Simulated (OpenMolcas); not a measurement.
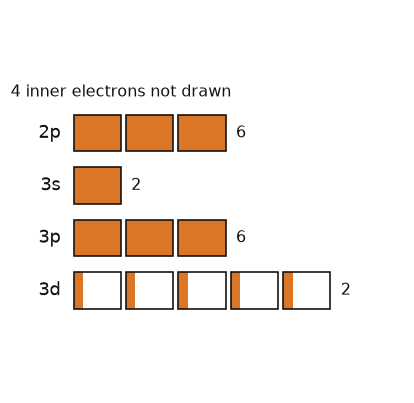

*The outer shells of the leading configuration of the lowest level: a box for each of the 2l + 1 orbitals, shaded by the share of the shell that is filled, with the electron count at the right.*

## Run report: V³⁺, multiconfigurational calculation

V³⁺, among 6 point charges of −2.2 e at 1.9 Å, trigonal prism (D3h), axial distortion 0.78, whose field is part of the energies. Computed at this level: state-averaged CASSCF, active space 2 electrons in the shell 3d, basis ANO-RCC-VDZP, DKH2 scalar Hamiltonian, spin-orbit coupling by RASSI with atomic mean-field integrals (OpenMolcas).

**The input**
```
&GATEWAY
Coord
1

V 0.0 0.0 0.0
Basis=ANO-RCC-VDZP
Group=NoSym
NoMove
AngMom=0.0 0.0 0.0
AMFI
XField
6 Angstrom 0
1.177528 0.000000 1.491116 -2.200000
-0.588764 1.019769 1.491116 -2.200000
-0.588764 -1.019769 1.491116 -2.200000
1.177528 0.000000 -1.491116 -2.200000
-0.588764 1.019769 -1.491116 -2.200000
-0.588764 -1.019769 -1.491116 -2.200000
&SEWARD
&RASSCF
FileOrb=start.orb
Symmetry=1
Spin=3
nActEl=2 0 0
Inactive=9
Ras2=5
CIRoot=10 10 1
SDav=10
CIMx=300
Iter=120 100
PrWF=0.3
OrbListing=Nothing
MaxOrb=0
SupSym
1
10 10 11 12 13 14 23 24 25 26 27
>>> COPY $Project.JobIph JOB001
&RASSCF
FileOrb=start.orb
Symmetry=1
Spin=1
nActEl=2 0 0
Inactive=9
Ras2=5
CIRoot=15 15 1
SDav=15
CIMx=300
Iter=120 100
PrWF=0.3
OrbListing=Nothing
MaxOrb=0
SupSym
1
10 10 11 12 13 14 23 24 25 26 27
>>> COPY $Project.JobIph JOB002
&RASSI
NrOfJobIphs=2 10 15
1 2 3 4 5 6 7 8 9 10
1 2 3 4 5 6 7 8 9 10 11 12 13 14 15
IphNames
JOB001
JOB002
EJob
SpinOrbit
DIPRint=1.0
SOCoupling=1000.0
Subsets=2
Property=9
'ANGMOM' 1 'ANGMOM' 2 'ANGMOM' 3 'MLTPL  1' 1 'MLTPL  1' 2 'MLTPL  1' 3
'AMFI' 1 'AMFI' 2 'AMFI' 3
SOProperty=3
'ANGMOM' 1 'ANGMOM' 2 'ANGMOM' 3
```

The file start.orb holds starting orbitals from an earlier step. A driver script formed the levels outside the program, from RASSI's spin-orbit matrix and the active-space energies, averaged over the components of each term or state.

Launched with:
```bash
OMP_NUM_THREADS=1 MOLCAS_MEM=1689 MOLCAS_PROJECT=a pymolcas a.inp > a.log  # once for each step of the input, in one work folder
```

**Output (extracts)**
```
--- SEWARD ---
Basis set label: V.ANO-RCC...5S4P2D1F.

      Electronic valence basis set:
      ------------------
      Associated Effective Charge  23.000000 au
      Associated Actual Charge     23.000000 au
      Nuclear Model: Point charge

      Shell  nPrim  nBasis  Cartesian Spherical Contaminant
         s      21       5        X
         p      15       4        X
         d      10       2                 X
         f       6       1                 X
                  Relativistic Douglas-Kroll-Hess integrals:
                    - DKH order of Hamiltonian: 2
                    - DKH order of Properties : 0
                  Atomic mean-field integrals
--- RASSCF ---
Wave function specifications:
      -----------------------------

      Number of closed shell electrons          18
      Number of electrons in active shells       2
      Max number of holes in RAS1 space          0
      Max nr of electrons in RAS3 space          0
      Number of inactive orbitals                9
      Number of active orbitals                  5
      Number of secondary orbitals              20
      Spin quantum number                      1.0
      State symmetry                             1
Orbital specifications:
      -----------------------

      Symmetry species                           1
                                                 a
      Frozen orbitals                            0
      Inactive orbitals                          9
      Active orbitals                            5
      RAS1 orbitals                              0
      RAS2 orbitals                              5
      RAS3 orbitals                              0
      Secondary orbitals                        20
      Deleted orbitals                           0
      Number of basis functions                 34
      Number of CSFs                            10
      Number of root(s) required                10
      Iter CI   SX   CI       RASSCF       Energy    max ROT     max BLB   max BLB  Level Ln srch  Step   QN
          iter iter root      energy       change     param      element    value   shift minimum  type update
 Nr of preliminary CI iterations:   1
        1   1    7    0  -957.24224701    0.00E+00  -2.85E-01*   9  22 1 -4.05E-01*  0.04   0.00    SX    NO
        2   1    7    0  -957.39032332   -1.48E-01* -1.10E-01*   8  21 1  1.42E-01*  0.23   0.00    SX    NO
        3   1    6    0  -957.40008330   -9.76E-03* -5.24E-02    9  22 1 -3.64E-02*  0.13   0.00    SX    NO
        4   1    6    0  -957.40129482   -1.21E-03*  2.28E-02    8  21 1  1.82E-02*  0.17   0.00    SX    NO
        5   1    6    0  -957.40155518   -2.60E-04* -7.07E-03    9  22 1 -7.66E-03*  0.15   0.69    QN   YES
        6   1    4    0  -957.40161921   -6.40E-05*  1.45E-04    9  22 1 -2.23E-04*  0.16   1.02    QN   YES
        7   1    3    0  -957.40161923   -2.65E-08* -4.05E-06    9  22 1 -2.67E-05   0.16   1.07    QN   YES
        8   1    3    0  -957.40161923   -4.18E-10   1.03E-06    8  21 1  3.65E-06   0.16   1.15    QN   YES
      Convergence after  8 iterations
        9   1    3    0  -957.40161923   -1.18E-11   1.03E-06    4  21 1 -9.60E-08   0.16   1.15    QN   YES
      Natural orbitals and occupation numbers for root  1
      sym 1:   0.966636   0.966636   0.000000   0.033364   0.033364
      Natural orbitals and occupation numbers for root  2
      sym 1:   0.500000   0.500000  -0.000000   0.500000   0.500000
      Natural orbitals and occupation numbers for root  3
      sym 1:   0.500000   0.500000  -0.000000   0.500000   0.500000
::    RASSCF root number  1 Total energy:   -957.49070881
::    RASSCF root number  2 Total energy:   -957.44737393
::    RASSCF root number  3 Total energy:   -957.44737393
::    RASSCF root number  4 Total energy:   -957.43666580
::    RASSCF root number  5 Total energy:   -957.43666580
::    RASSCF root number  6 Total energy:   -957.42858532
::    RASSCF root number  7 Total energy:   -957.42858532
::    RASSCF root number  8 Total energy:   -957.33076764
::    RASSCF root number  9 Total energy:   -957.28473290
::    RASSCF root number 10 Total energy:   -957.28473289
--- RASSCF ---
Wave function specifications:
      -----------------------------

      Number of closed shell electrons          18
      Number of electrons in active shells       2
      Max number of holes in RAS1 space          0
      Max nr of electrons in RAS3 space          0
      Number of inactive orbitals                9
      Number of active orbitals                  5
      Number of secondary orbitals              20
      Spin quantum number                      0.0
      State symmetry                             1
Orbital specifications:
      -----------------------

      Symmetry species                           1
                                                 a
      Frozen orbitals                            0
      Inactive orbitals                          9
      Active orbitals                            5
      RAS1 orbitals                              0
      RAS2 orbitals                              5
      RAS3 orbitals                              0
      Secondary orbitals                        20
      Deleted orbitals                           0
      Number of basis functions                 34
      Number of CSFs                            15
      Number of root(s) required                15
      Iter CI   SX   CI       RASSCF       Energy    max ROT     max BLB   max BLB  Level Ln srch  Step   QN
          iter iter root      energy       change     param      element    value   shift minimum  type update
 Nr of preliminary CI iterations:   1
        1   1    4    0  -957.33020002    0.00E+00  -3.40E-02   10  23 1 -6.79E-03*  0.15   0.00    SX    NO
        2   1    6    0  -957.33085053   -6.51E-04* -1.46E-02    7  21 1 -1.22E-02*  0.13   0.00    SX    NO
        3   1    6    0  -957.33093838   -8.78E-05*  8.59E-03    9  22 1  4.59E-03*  0.14   0.00    SX    NO
        4   1    6    0  -957.33096219   -2.38E-05*  4.48E-03    7  21 1 -2.71E-03*  0.13   0.00    SX    NO
        5   1    5    0  -957.33096883   -6.64E-06* -1.57E-03    7  21 1  1.41E-03*  0.13   0.65    QN   YES
        6   1    3    0  -957.33097150   -2.67E-06* -1.14E-05    9  22 1  6.85E-06   0.13   1.01    QN   YES
        7   1    3    0  -957.33097150   -1.26E-10   3.44E-07    8  17 1  9.01E-07   0.13   1.03    QN   YES
      Convergence after  7 iterations
        8   1    3    0  -957.33097150   -1.14E-12   3.44E-07    8  17 1  1.61E-07   0.13   1.03    QN   YES
      Natural orbitals and occupation numbers for root  1
      sym 1:   1.000000   0.000000   0.000000   0.000000   1.000000
      Natural orbitals and occupation numbers for root  2
      sym 1:   1.000000  -0.000000   0.000000  -0.000000   1.000000
      Natural orbitals and occupation numbers for root  3
      sym 1:   0.919701   0.048574   0.063451   0.048574   0.919700
::    RASSCF root number  1 Total energy:   -957.45220968
::    RASSCF root number  2 Total energy:   -957.45220968
::    RASSCF root number  3 Total energy:   -957.44385708
::    RASSCF root number  4 Total energy:   -957.38432871
::    RASSCF root number  5 Total energy:   -957.38432871
::    RASSCF root number  6 Total energy:   -957.36622226
::    RASSCF root number  7 Total energy:   -957.36622226
::    RASSCF root number  8 Total energy:   -957.35527161
::    RASSCF root number  9 Total energy:   -957.35527161
::    RASSCF root number 10 Total energy:   -957.26392071
::    RASSCF root number 11 Total energy:   -957.26392071
::    RASSCF root number 12 Total energy:   -957.24532466
::    RASSCF root number 13 Total energy:   -957.24532466
::    RASSCF root number 14 Total energy:   -957.23985447
::    RASSCF root number 15 Total energy:   -957.14630573
--- RASSI ---
SPIN-FREE ENERGIES:
  (Shifted by EMIN (a.u.) =       -957.4907088144)

 SF State       Relative EMIN(au)   Rel lowest level(eV)    D:o, cm**(-1)      L_eff

     1             0.0000000000        0.0000000000              0.0000         1.9
    11             0.0384991347        1.0476148253           8449.5834         4.0
    12             0.0384991347        1.0476148253           8449.5834         4.0
     2             0.0433348846        1.1792022841           9510.9078         3.0
     3             0.0433348846        1.1792022841           9510.9078         3.0
    13             0.0468517320        1.2749005770          10282.7666         1.9
     4             0.0540430113        1.4705852552          11861.0700         3.0
     5             0.0540430128        1.4705852951          11861.0703         3.0
     6             0.0621234967        1.6904664645          13634.5315         2.7
     7             0.0621234987        1.6904665192          13634.5320         2.7
    14             0.1063801046        2.8947501150          23347.7342         2.2
    15             0.1063801054        2.8947501369          23347.7344         2.2
    16             0.1244865533        3.3874516846          27321.6404         2.7
    17             0.1244865549        3.3874517286          27321.6408         2.7
    18             0.1354372013        3.6854339974          29725.0298         4.0
    19             0.1354372013        3.6854339974          29725.0298         4.0
     8             0.1599411760        4.3522211162          35103.0306         2.4
     9             0.2059759135        5.6048901402          45206.4877         1.5
    10             0.2059759222        5.6048903755          45206.4896         1.5
    20             0.2267881026        6.1712186564          49774.2352         3.5
    21             0.2267881026        6.1712186564          49774.2352         3.5
    22             0.2453841498        6.6772428778          53855.5958         3.9
    23             0.2453841573        6.6772430821          53855.5975         3.9
    24             0.2508543474        6.8260945377          55056.1654         3.9
    25             0.3444030841        9.3716853458          75587.7399         0.6
     Dipole printing threshold changed to   1.00000000E+00

++ Dipole transition strengths (spin-free states):
   -----------------------------------------------
     for osc. strength at least  1.00000000E+00

  ( Max oscillator strength is only    1.8883128746609654E-035 )
--
Eigenvalues of complex Hamiltonian:
   -----------------------------------
  (Shifted by EMIN (a.u.) =       -957.4907088144)

 SO State       Relative EMIN(au)   Rel lowest level(eV)    D:o, cm**(-1)     J-value

     1            -0.0000794906        0.0000000000              0.0000         2.3
     2            -0.0000127509        0.0018160776             14.6477         2.1
     3            -0.0000127509        0.0018160775             14.6477         2.1
     4             0.0383635160        1.0460874991           8437.2647         1.5
     5             0.0383635160        1.0460874991           8437.2647         1.5
     6             0.0418661361        1.1413986497           9206.0010         1.4
     7             0.0418661362        1.1413986502           9206.0010         1.4
     8             0.0432654736        1.1794765625           9513.1200         1.7
     9             0.0432654736        1.1794765625           9513.1200         1.7
    10             0.0448557940        1.2227513835           9862.1550         1.6
    11             0.0448557940        1.2227513835           9862.1550         1.6
    12             0.0468680259        1.2775070040          10303.7889         1.9
    13             0.0530324688        1.4452500414          11656.7277         2.4
    14             0.0530324688        1.4452500417          11656.7277         2.4
    15             0.0539747535        1.4708909131          11863.5353         2.6
    16             0.0539747549        1.4708909514          11863.5356         2.6
    17             0.0549683992        1.4979293893          12081.6153         2.6
    18             0.0549683992        1.4979293893          12081.6153         2.6
    19             0.0617630665        1.6828217073          13572.8724         2.7
    20             0.0618101411        1.6841026727          13583.2041         2.7
    21             0.0622140780        1.6950943539          13671.8580         3.0
    22             0.0622140800        1.6950944081          13671.8584         3.0
    23             0.0626010054        1.7056231852          13756.7787         2.9
    24             0.0626010053        1.7056231842          13756.7787         2.9
    25             0.1064223267        2.8980620843          23374.4471         2.0
    26             0.1064223275        2.8980621061          23374.4472         2.0
    27             0.1245019690        3.3900342156          27342.4699         2.0
    28             0.1245019706        3.3900342597          27342.4703         2.0
    29             0.1354482239        3.6878969864          29744.8952         2.8
    30             0.1354482239        3.6878969864          29744.8952         2.8
    31             0.1599219758        4.3538617020          35116.2629         2.7
    32             0.1599412951        4.3543874052          35120.5029         2.6
    33             0.1599412951        4.3543874052          35120.5029         2.6
    34             0.2054546642        5.5928692714          45109.5328         1.5
    35             0.2054693504        5.5932689027          45112.7561         1.5
    36             0.2059838635        5.6072695191          45225.6787         1.7
    37             0.2059838722        5.6072697543          45225.6806         1.7
    38             0.2064433315        5.6197722796          45326.5202         1.5
    39             0.2064433315        5.6197722796          45326.5202         1.5
    40             0.2268464801        6.1749702377          49804.4938         3.0
    41             0.2268464801        6.1749702378          49804.4938         3.0
Weights of the five most important spin-orbit-free states for each spin-orbit state.

 SO State  Total energy (au)           Spin-free states, spin, and weights
 -------------------------------------------------------------------------------------------------------
    1        -0.000079       1 1.0  0.9984   13 0.0  0.0012    6 1.0  0.0002    7 1.0  0.0002   25 0.0  0.0000
    2        -0.000013       1 1.0  0.9998    7 1.0  0.0002   14 0.0  0.0000   23 0.0  0.0000    6 1.0  0.0000
    3        -0.000013       1 1.0  0.9998    6 1.0  0.0002   15 0.0  0.0000   22 0.0  0.0000    7 1.0  0.0000
    4         0.038364      12 0.0  0.9791    2 1.0  0.0104    3 1.0  0.0104   11 0.0  0.0000    7 1.0  0.0000
    5         0.038364      11 0.0  0.9791    3 1.0  0.0104    2 1.0  0.0104   12 0.0  0.0000    1 1.0  0.0000
    6         0.041866       3 1.0  0.4971    2 1.0  0.4971    4 1.0  0.0055   17 0.0  0.0002   21 0.0  0.0000
    7         0.041866       2 1.0  0.4971    3 1.0  0.4971    5 1.0  0.0055   16 0.0  0.0002   20 0.0  0.0000
    8         0.043265       3 1.0  0.5499    2 1.0  0.4443    4 1.0  0.0029    5 1.0  0.0029   19 0.0  0.0000
    9         0.043265       2 1.0  0.5499    3 1.0  0.4443    4 1.0  0.0029    5 1.0  0.0029   18 0.0  0.0000
   10         0.044856       2 1.0  0.4896    3 1.0  0.4896   12 0.0  0.0104   11 0.0  0.0104   13 0.0  0.0000
   11         0.044856       3 1.0  0.4896    2 1.0  0.4896   11 0.0  0.0104   12 0.0  0.0104   13 0.0  0.0000
   12         0.046868      13 0.0  0.9960    6 1.0  0.0013    7 1.0  0.0013    1 1.0  0.0013    9 1.0  0.0000
```

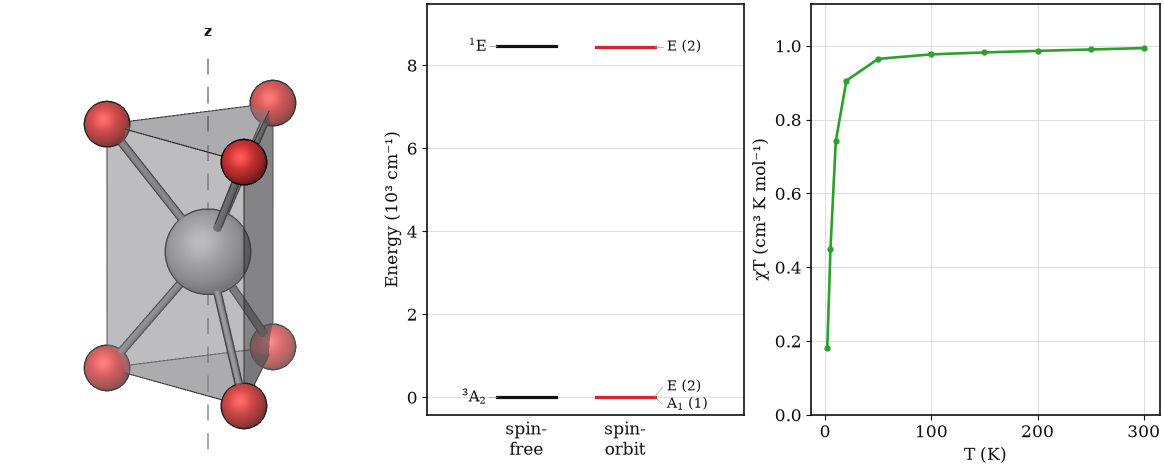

*V³⁺ (3d²) among 6 point charges of −2.2 e at 1.9 Å, arranged as: trigonal prism (D3h), axial distortion 0.78, with its levels and susceptibility. Labels give the representation in O, Td, D4 or D3 as the site allows (double group for half-integer spin) where it could be assigned and, in brackets, the degeneracy; spin-free states, where drawn, share the zero of the spin-orbit levels. Powder susceptibility by Van Vleck's formula.*

The ground level is A₁, non-degenerate, 100 % from states of spin multiplicity 3. The next level lies at 15 cm⁻¹ (E). The lowest spin-free state is ³A₂. χT is 0.182 cm³ K mol⁻¹ at 2 K and 0.994 at 300 K, an effective moment of 2.82 μB.

**Key numbers**

```tsv
quantity	value
outcome	converged
energy of the lowest spin-free term	−957.49071 hartree
energy of the lowest spin-orbit level	−957.49079 hartree
largest spread among components of a term	0.0 cm⁻¹
hardware	1 CPU thread, shared host
wall time	7.5 s
```

**Notes**

Without dynamic correlation the splittings between terms come out too large, often by 20 to 50 %. To bear in mind: point charges lack covalency, field too small at true ligand charges.
